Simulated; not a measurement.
# LiH: a jump into a vacancy on the Li sites, part 4 of 4

Aim: for LiH, estimate the barrier for vacancy migration on the Li sites.

DFT PBE, scalar-relativistic, plane waves, PAW. The steps go on from the part before.

## (7) Half-way on the straight line, unrelaxed

Contents of input.yaml:

```yaml
crystal:
  lattice:
    - [0.0, 4.006948338, -4.006948338]
    - [4.006948338, 4.006948338, 0.0]
    - [4.006948338, 0.0, -4.006948338]
  atoms:
    - { symbol: Li, position: [0.0, 0.25, 0.5] }
    - { symbol: Li, position: [0.5, 0.0, 0.5] }
    - { symbol: Li, position: [0.5, 0.5, 0.5] }
    - { symbol: Li, position: [0.0, 0.0, 1.0] }
    - { symbol: Li, position: [0.0, 0.5, 1.0] }
    - { symbol: Li, position: [0.5, 0.0, 1.0] }
    - { symbol: Li, position: [0.5, 0.5, 1.0] }
    - { symbol: H, position: [0.2610827908, 0.7500000006, 0.2389172092] }
    - { symbol: H, position: [0.2610827908, 0.2499999994, 0.2389172092] }
    - { symbol: H, position: [0.7444586043, 0.7555413957, 0.2444586043] }
    - { symbol: H, position: [0.7444586049, 0.2555413951, 0.2444586049] }
    - { symbol: H, position: [0.2555413951, 0.7444586049, 0.7555413951] }
    - { symbol: H, position: [0.2555413957, 0.2444586043, 0.7555413957] }
    - { symbol: H, position: [0.7389172092, 0.7500000006, 0.7610827908] }
    - { symbol: H, position: [0.7389172092, 0.2499999994, 0.7610827908] }
total_charge: -1
basis:
  ecutwfc: 420
kpoints:
  mp_grid: { grid: [4, 4, 4] }
hamiltonian:
  xc: pbe
scf:
  occupations: { method: gaussian, width: 0.05 }
output:
  forces: true
  stress: true
  eigenvalues: true
  write_density: true
  write_potential: true
  elf: true
  volumetric_format: npy
```

Started as:

```console
$ dft run input.yaml --threads 4 --pin off --max-ram 9216MiB --backend cpu --events-out ev --progress --plain --runs-dir out
```

The program printed:

```text
Warning: RAYON_NUM_THREADS=4 ignored (pool sized by the plan → 4); use --threads N
Engine: dft, aarch64-unknown-linux-gnu
Pseudopotentials: kind: paw
Pseudopotential: Li, paw, valence charge 3, recommended cutoff 420 eV (normal), Li.paw
Pseudopotential: H, paw, valence charge 1, recommended cutoff 420 eV (normal), H.paw
Functional definition: PBE
  parameter kappa = 0.804
  parameter beta = 0.06672455060314922
  exchange = pbe_x(kappa = kappa, mu = beta*pi^2/3)
  correlation = pbe_c(beta = beta)
Crystal: 15 atoms, lattice volume = 128.668 Å³
Basis set: ecut = 420 eV, 2565 PW (Γ), exchange–correlation on 80×80×80 points (8 copies of the dense FFT grid, shifted against one another)
Bands: 30, of which v1, the nominal top of the filled ones, is band 15 counted from 1 (14 counted from 0)
Symmetry: 8 space group operations
Space group: Immm (ITA 71), of the structure as read, at distance tolerance 5.0e-5 Å
k-points: 18 of 64
Non-local potential: Li, projectors of the file, l = 0: 3, l = 1: 2, l = 2: 1
Non-local potential: H, projectors of the file, l = 0: 2, l = 1: 1
PAW form: soft (Blöchl's): semilocal exchange-correlation on the pseudo side does not see the compensation charge
PAW one-centre angular grid: Li, 110 points (default); XC on 64 Gauss nodes
PAW one-centre angular grid: H, 110 points (default); XC on 64 Gauss nodes
Initial density: superposition of atomic densities (neutral atoms scaled as one to the charged cell's electrons: chi_scale 0, normalization atom), corrected by the library's trained network
Initial wavefunctions: pseudopotential atomic-orbital guess
Functional: x = pbe(κ = 0.804, μ = 0.2195149727645171), c = pbe(β = 0.06672455060314922)
SCF iter   1: F=—  HF=-1562.250934 eV  |F-HF|=—  |Δ(HF+E_count)|=         —  Δρ=2.34e-2  dr2=5.04e-1  ethr=1.77e-3  ⟨swp⟩=6.2  Hψ=2790  notcnv=0  defer=30
preconditioner: auto → none  [insulator: Δε(μ)=2.978 eV  Ē_g=10.347 eV  σ=0.050 eV  W_gap=1.00  n_scr=14 (ndim 8)  ℏωp=13.1 eV  f_vac=0.000  D(μ)=0.00/eV (n_scr^D=0)  ε∞_Penn≈2.6]
SCF iter   2: F=—  HF=-1562.055452 eV  |F-HF|=—  |Δ(HF+E_count)|=   1.95e-1  Δρ=1.05e-2  dr2=8.04e-2  ethr=1.68e-3  ⟨swp⟩=2.0  Hψ=794  notcnv=0  defer=157
SCF iter   3: F=—  HF=-1562.033924 eV  |F-HF|=—  |Δ(HF+E_count)|=   2.15e-2  Δρ=1.59e-3  dr2=1.91e-3  ethr=2.68e-4  ⟨swp⟩=3.0  Hψ=763  notcnv=0  defer=158
SCF iter   4: F=—  HF=-1562.034091 eV  |F-HF|=—  |Δ(HF+E_count)|=   1.67e-4  Δρ=1.25e-4  dr2=2.44e-5  ethr=6.37e-6  ⟨swp⟩=2.2  Hψ=557  notcnv=0  defer=158
SCF iter   5: F=—  HF=-1562.034073 eV  |F-HF|=—  |Δ(HF+E_count)|=   1.76e-5  Δρ=2.99e-5  dr2=1.05e-6  ethr=8.14e-8  ⟨swp⟩=2.0  Hψ=569  notcnv=0  defer=158
SCF iter   6: F=-1562.034074 eV  HF=-1562.034074 eV  |F-HF|=6.94e-8  |Δ(HF+E_count)|=   9.05e-7  Δρ=8.43e-6  dr2=6.65e-8  ethr=3.33e-10  ⟨swp⟩=13.9  Hψ=3577  notcnv=0
SCF 1 converged in 6 iterations: F = -1562.034074 eV  dr2 = 6.65e-8
SCF converged after 6 iterations
Free energy (F): -1562.034074 eV
Harris-Foulkes:  -1562.034074 eV  (|F-HF|=6.94e-8)
Internal energy: -1562.034074 eV  (E = F + TS)
E sigma→0 (E₀):  -1562.034074 eV
Fermi energy:    1.763237 eV
--- Per-component energies (eV) ---
  E_band       = -653.283158
  E_kinetic    = 274.794802
  E_local      = -964.247442  (includes V_loc(G=0)·N_el)
  E_nonlocal   = -219.682580
  E_hartree    = 276.937410
  E_xc         = -157.759627
  E_vxc        = -203.733493  (∫ρ·V_xc dr)
  E_paw        = -151.616969  (= ΣΔE_a)
  E_vpaw       = -94.278726  (= ΣTr[D̂ρ^β])
  E_aug_tail   = -0.009580  (compensation charges beyond the density's cutoff)
  E_ewald      = -620.450088
  E_smearing   = -0.000000  (= −TS)
  E_closure    = -0.000000  (closes the sum)
  E_deformation_potential = -10.841801  (in the stress; not in F)
  Σ components = -1562.034074   (vs F -1562.034074, Δ=0.00e0)
--- Forces (eV/Å), atoms counted from 1 ---
  atom   1  Li     0.00000000    -0.00000000     0.00000000
  atom   2  Li    -0.20730886     0.20730886    -0.59454747
  atom   3  Li     0.20730886    -0.20730886     0.59454747
  atom   4  Li     0.20730886    -0.20730886    -0.59454747
  atom   5  Li    -0.20730886     0.20730886     0.59454747
  atom   6  Li    -0.23458852    -0.23458852     0.00000000
  atom   7  Li     0.23458852     0.23458852     0.00000000
  atom   8  H     -0.16581961     0.16581961     0.00000000
  atom   9  H     -1.01760380     1.01760380     0.00000000
  atom  10  H     -0.12565190    -0.12565190    -0.09636375
  atom  11  H      0.12565190     0.12565190    -0.09636375
  atom  12  H      0.12565190     0.12565190     0.09636375
  atom  13  H     -0.12565190    -0.12565190     0.09636375
  atom  14  H      0.16581961    -0.16581961     0.00000000
  atom  15  H      1.01760380    -1.01760380     0.00000000
  max |Σ_I F_I| component: 4.44e-16 eV/Å
--- Stress (GPa, compression-positive) ---
       -5.754414      -4.399161       0.000000
       -4.399161      -5.754414       0.000000
       -0.000000       0.000000      -8.046684
  P = ⅓ Tr σ = -6.5185 GPa (-65.185 kbar)
--- Band table (eV; the first three rows and the last of 18) ---
  k-point 0: bands = ["-44.6672", "-44.4539", "-44.4419", "-44.4417", "-44.4277", "-43.9552", "-43.9405", "-5.2304", "-2.5973", "-2.5157", "-2.3826", "-1.9155", "0.0252", "0.3905", "0.4438", "3.0827", "3.7314", "4.0875", "4.1716", "5.0501", "5.0569", "5.2572", "10.7755", "11.0646", "11.2667", "11.7399", "12.1007", "12.2474", "12.3400", "13.4967"]
  k-point 1: bands = ["-44.6669", "-44.4529", "-44.4439", "-44.4392", "-44.4292", "-43.9554", "-43.9405", "-4.9689", "-3.1586", "-2.3988", "-2.1911", "-1.7747", "-0.6408", "-0.2735", "0.1010", "3.9593", "4.3585", "4.6133", "5.1679", "5.3332", "5.5602", "6.6538", "9.2009", "9.8696", "10.0183", "11.4366", "11.5989", "11.8798", "11.9675", "12.3355"]
  k-point 2: bands = ["-44.6667", "-44.4502", "-44.4477", "-44.4348", "-44.4325", "-43.9556", "-43.9405", "-4.3677", "-4.0288", "-2.1691", "-1.7180", "-1.6512", "-1.4563", "-0.8400", "-0.2055", "4.6229", "4.8500", "5.1742", "5.8544", "6.4039", "7.0982", "8.1719", "8.6785", "9.1279", "9.3181", "9.7115", "9.9110", "10.3013", "10.4801", "12.3913"]
  k-point 17: bands = ["-44.6665", "-44.4575", "-44.4420", "-44.4380", "-44.4274", "-43.9561", "-43.9406", "-3.7427", "-3.6550", "-2.6551", "-2.6422", "-2.5475", "-1.7735", "0.0224", "0.2098", "4.8302", "5.4118", "6.7624", "6.8687", "6.9780", "7.6912", "7.7377", "8.0866", "8.3516", "8.6255", "8.7773", "8.8996", "10.6557", "10.8501", "10.9911"]
```

Run time: 1.4 s. Hardware: 4 threads of Arm Neoverse V1, shared host; peak memory 0.43 GiB.

Axes a, b and c in the maps are those of this run's conventional cell (a, b, c = 5.667, 5.667, 8.014 Å).

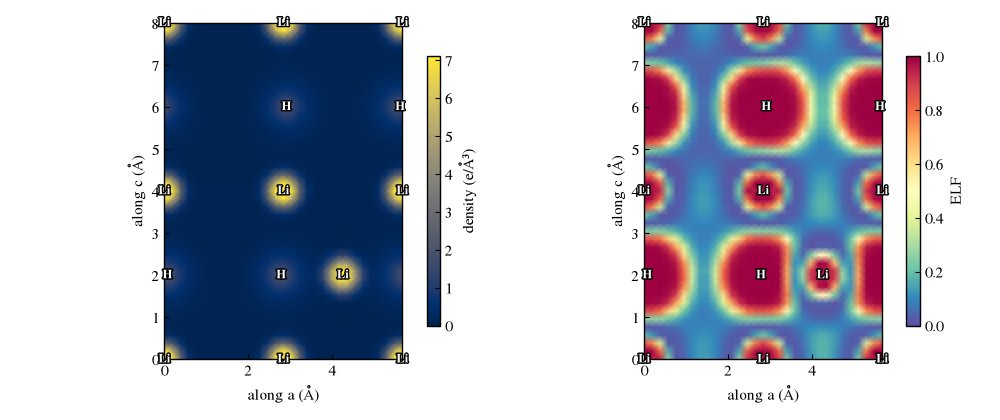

Density (left) and ELF (right) in a lattice plane of the grid's cell (edges 5.67 and 8.01 Å, at 0.000 of the third edge), which holds Li and H. Only atoms in the plane are labelled; the density scale stops at 7.11 e/Å³. Both are smooth fields of the valence electrons: close to the nuclei they are not physical.

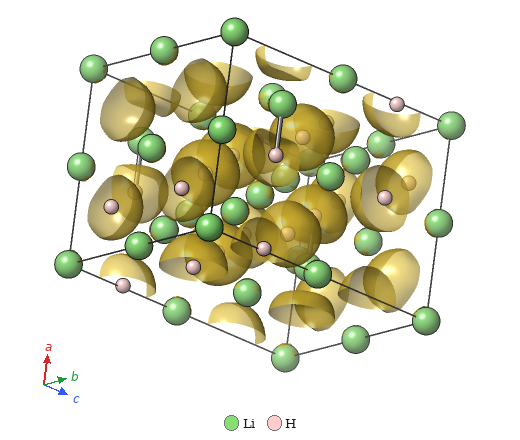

Surface of ELF = 0.85, drawn in one cell.

Outside the cores ELF peaks at 1.00 at H.

## (8) The nudged elastic band

The two relaxed ends go in as crystal.atoms and final_atoms; 7 inner images and the ends make 9 in all. The order of the saddle is not checked (order_check: false).

Contents of input.yaml:

```yaml
crystal:
  lattice:
    - [0.0, 4.006948338, -4.006948338]
    - [4.006948338, 4.006948338, 0.0]
    - [4.006948338, 0.0, -4.006948338]
  atoms:
    - { symbol: Li, position: [0.0, 0.5, 0.5] }
    - { symbol: Li, position: [0.5, 0.0, 0.5] }
    - { symbol: Li, position: [0.5, 0.5, 0.5] }
    - { symbol: Li, position: [0.0, 0.0, 1.0] }
    - { symbol: Li, position: [0.0, 0.5, 1.0] }
    - { symbol: Li, position: [0.5, 0.0, 1.0] }
    - { symbol: Li, position: [0.5, 0.5, 1.0] }
    - { symbol: H, position: [0.2610827903, 0.7389172097, 0.2389172097] }
    - { symbol: H, position: [0.2610827903, 0.2610827903, 0.2389172097] }
    - { symbol: H, position: [0.75, 0.75, 0.25] }
    - { symbol: H, position: [0.7389172097, 0.2610827903, 0.2389172097] }
    - { symbol: H, position: [0.2610827903, 0.7389172097, 0.7610827903] }
    - { symbol: H, position: [0.25, 0.25, 0.75] }
    - { symbol: H, position: [0.7389172097, 0.7389172097, 0.7610827903] }
    - { symbol: H, position: [0.7389172097, 0.2610827903, 0.7610827903] }
total_charge: -1
basis:
  ecutwfc: 420
kpoints:
  mp_grid: { grid: [4, 4, 4] }
hamiltonian:
  xc: pbe
scf:
  occupations: { method: gaussian, width: 0.05 }
output:
  forces: true
neb:
  images: 7
  f_tol: 0.05
  max_iterations: 60
  order_check: false
  final_atoms:
    - { symbol: Li, position: [0.0, 0.0, 0.5] }
    - { symbol: Li, position: [0.5, 0.0, 0.5] }
    - { symbol: Li, position: [0.5, 0.5, 0.5] }
    - { symbol: Li, position: [0.0, 0.0, 1.0] }
    - { symbol: Li, position: [0.0, 0.5, 1.0] }
    - { symbol: Li, position: [0.5, 0.0, 1.0] }
    - { symbol: Li, position: [0.5, 0.5, 1.0] }
    - { symbol: H, position: [0.2610827914, 0.7610827914, 0.2389172086] }
    - { symbol: H, position: [0.2610827914, 0.2389172086, 0.2389172086] }
    - { symbol: H, position: [0.7389172086, 0.7610827914, 0.2389172086] }
    - { symbol: H, position: [0.75, 0.25, 0.25] }
    - { symbol: H, position: [0.25, 0.75, 0.75] }
    - { symbol: H, position: [0.2610827914, 0.2389172086, 0.7610827914] }
    - { symbol: H, position: [0.7389172086, 0.7610827914, 0.7610827914] }
    - { symbol: H, position: [0.7389172086, 0.2389172086, 0.7610827914] }
```

Started as:

```console
$ dft run input.yaml --threads 4 --pin off --max-ram 9216MiB --backend cpu --events-out ev --progress --plain --runs-dir out
```

The program printed, cut to the lines that bear on the results:

```text
Warning: neb: disabling space-group detection — the band's intermediate images generally break the endpoint symmetry, so no spatial operation reduces the k-mesh or symmetrises the density, except that a semilocal band can use its path's symmetry ahead of convergence; time reversal is [...]
Warning: RAYON_NUM_THREADS=4 ignored (pool sized by the plan → 4); use --threads N
[...]
[... 4 set-up lines as earlier in the session ...]
[...]
NSCF: frozen V_eff on 36 k-points
NEB image 8
[...]
NSCF: frozen V_eff on 36 k-points
NEB end point (image 0): max|allowed force component| = 1.271e-3 eV/Å (the criterion of neb.relax_end_points is 1.000e-2)
NEB end point (image 8): max|allowed force component| = 1.271e-3 eV/Å (the criterion of neb.relax_end_points is 1.000e-2)
NEB image 1
[...]
NEB image 2
[...]
NEB image 3
[...]
NEB image 4
[...]
NEB image 5
[...]
NEB image 6
[...]
NEB image 7
[...]
SCF iter   6: F=-1563.018059 eV  HF=-1563.018059 eV  |F-HF|=1.03e-7  |Δ(HF+E_count)|=   1.06e-6  Δρ=8.77e-6  dr2=5.43e-8  ethr=3.33e-10  ⟨swp⟩=4.0  Hψ=2571  notcnv=0
[...]
```

## (9) More of the same log: band between the two ends

Output, continued, cut to the lines that bear on the results:

```text
NEB iter   1: max|band force component| = 1.018e0 eV/Å  barrier→ = 1.1134 eV  barrier← = 1.1134 eV  Δτ_max = 0.1888 Å  (54 SCF iters)
[...]
NEB iter   2: max|band force component| = 4.241e-1 eV/Å  barrier→ = 0.6710 eV  barrier← = 0.6710 eV  CI = image 4  Δτ_max = 0.1450 Å  (42 SCF iters)
NEB image 1
[...]
NEB image 2
[...]
NEB image 3
[...]
NEB image 4
[...]
NEB image 5
[...]
SCF iter   6: F=-1562.696958 eV  HF=-1562.696958 eV  |F-HF|=4.97e-9  |Δ(HF+E_count)|=   2.58e-7  Δρ=2.75e-6  dr2=1.09e-8  ethr=3.33e-10  ⟨swp⟩=3.7  Hψ=2366  notcnv=0
```

## (10) The log goes on: band between the two ends

Output, continued, cut to the lines that bear on the results:

```text
[...]
NEB image 6
[...]
SCF iter   1: F=—  HF=-1562.921180 eV  |F-HF|=—  |Δ(HF+E_count)|=         —  Δρ=8.50e-3  dr2=9.31e-2  ethr=3.12e-4  ⟨swp⟩=2.5  Hψ=5220  notcnv=0  defer=4
[...]
NEB image 7
[...]
NEB iter   3: max|band force component| = 2.364e-1 eV/Å  barrier→ = 0.5478 eV  barrier← = 0.5478 eV  CI = image 4  Δτ_max = 0.0351 Å  (42 SCF iters)
[...]
    - { symbol: H, position: [0.7554828119154002, 0.2578913759854454, 0.25548284759401957] }
    - { symbol: H, position: [0.24451718763472563, 0.7688570284800852, 0.7445171507154569] }
    - { symbol: H, position: [0.2445171871000034, 0.24210863535423677, 0.7445171493802836] }
    - { symbol: H, position: [0.7254375926295134, 0.7500000024045752, 0.7745624060220337] }
    - { symbol: H, position: [0.7050192649085457, 0.2499999720184276, 0.7949807924620332] }
```

Run time: 93 s. Hardware: 4 threads of Arm Neoverse V1, shared host; peak memory 1 GiB.

## (11) Images and energies

By iteration (highest image above the first end):

| iteration | largest band force (eV/Å) | highest image (eV) |
| --- | --- | --- |
| 1 | 1.018 | 1.113 |
| 2 | 0.424 | 0.671 |
| 3 | 0.236 | 0.548 |
| 4 | 0.097 | 0.521 |
| 5 | 0.020 | 0.516 |

The final band; the path length counts the moves of all atoms, and energies start from image 0:

| image | path (Å) | energy (eV) | atom 1: x, y, z (Å) |
| --- | --- | --- | --- |
| 0 | 0.000 | 0.000 | 4.01, 2.00, -2.00 |
| 1 | 0.381 | 0.071 | 3.78, 1.78, -2.00 |
| 2 | 0.761 | 0.241 | 3.54, 1.53, -2.00 |
| 3 | 1.142 | 0.428 | 3.28, 1.27, -2.00 |
| 4 | 1.522 | 0.516 | 3.01, 1.00, -2.00 |
| 5 | 1.902 | 0.428 | 2.73, 0.73, -2.00 |
| 6 | 2.283 | 0.241 | 2.47, 0.47, -2.00 |
| 7 | 2.663 | 0.071 | 2.23, 0.23, -2.00 |
| 8 | 3.044 | 0.000 | 2.00, 0.00, -2.00 |

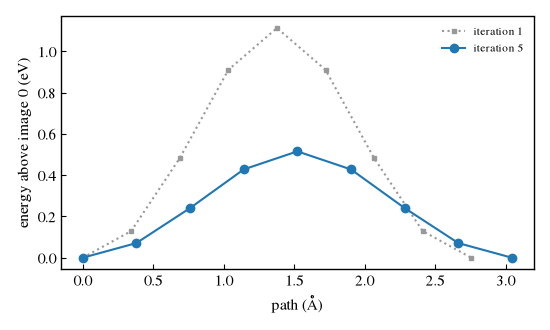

Energy along the first and the last band; lines join the images.

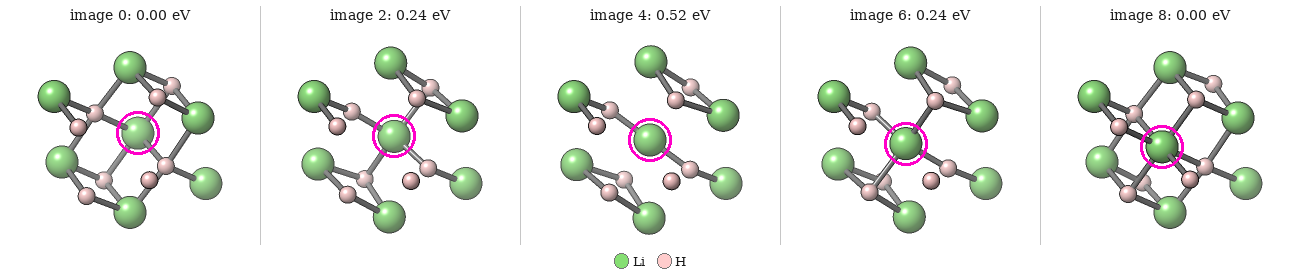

Images of the last band. Atom 1 is ringed. Each atom of the cell is drawn once, at one copy chosen for all pictures, so bonds across the cell's faces may be missing.

The highest image, positions (Å) and true forces (eV/Å):

```xyz
15
Lattice="0.000 4.007 -4.007 4.007 4.007 0.000 4.007 0.000 -4.007" Properties=species:S:1:pos:R:3:forces:R:3 pbc="T T T" image=4
Li    3.005    1.002   -2.003    0.000    0.000    0.000
Li    1.940    2.067   -4.187    0.005   -0.005   -0.020
Li    4.070    3.944   -3.827   -0.005    0.005    0.020
Li    4.070   -0.063   -4.187   -0.005    0.005   -0.020
Li    5.947    2.067   -3.827    0.005   -0.005    0.020
Li    3.990    1.987   -6.010    0.010    0.010    0.000
Li    6.027    4.023   -6.010   -0.010   -0.010    0.000
H     3.909    4.105   -2.003    0.005   -0.005    0.000
H     1.823    2.184   -2.003    0.005   -0.005    0.000
H     3.953    5.957   -4.051    0.000    0.000    0.002
H     2.057    4.061   -4.051    0.000    0.000    0.002
H     6.064    4.061   -3.963    0.000    0.000   -0.002
H     3.953    1.950   -3.963    0.000    0.000   -0.002
H     6.109    5.912   -6.010   -0.005    0.005    0.000
H     4.187    3.827   -6.010   -0.005    0.005    0.000
```

## (12) Summary of results

What follows sums up all 4 parts.

| quantity | value |
| --- | --- |
| half-way point above the relaxed vacancy | 0.52 eV |
| straight-line midpoint, unrelaxed | 1.11 eV |
| highest image above the first end | 0.516 eV |
| above the second end | 0.516 eV |
| second end above the first | 0.000 eV |
| iterations | 5 |
| step 5, run with ecutrho_ratio 6, mp_grid.grid [6, 6, 6], scf.algorithm density_mixing (against step 4) | 0.0 meV/atom |

What this shows: The half-way point lies 0.52 eV above the relaxed vacancy, with the atom 0.00 Å off the straight line; that is the barrier if the point is a first-order saddle. The barrier reads 0.52 eV, 20 times kT at 300 K; it still moved by 0.006 eV in the last iteration, at the loose tolerance of 0.05 eV/Å. Both ends have the same energy, as equivalent structures must. That the top is a first-order saddle was not checked. A cell of 15 atoms lets the vacancy feel its images, and no correction for its charge of -1 is applied.
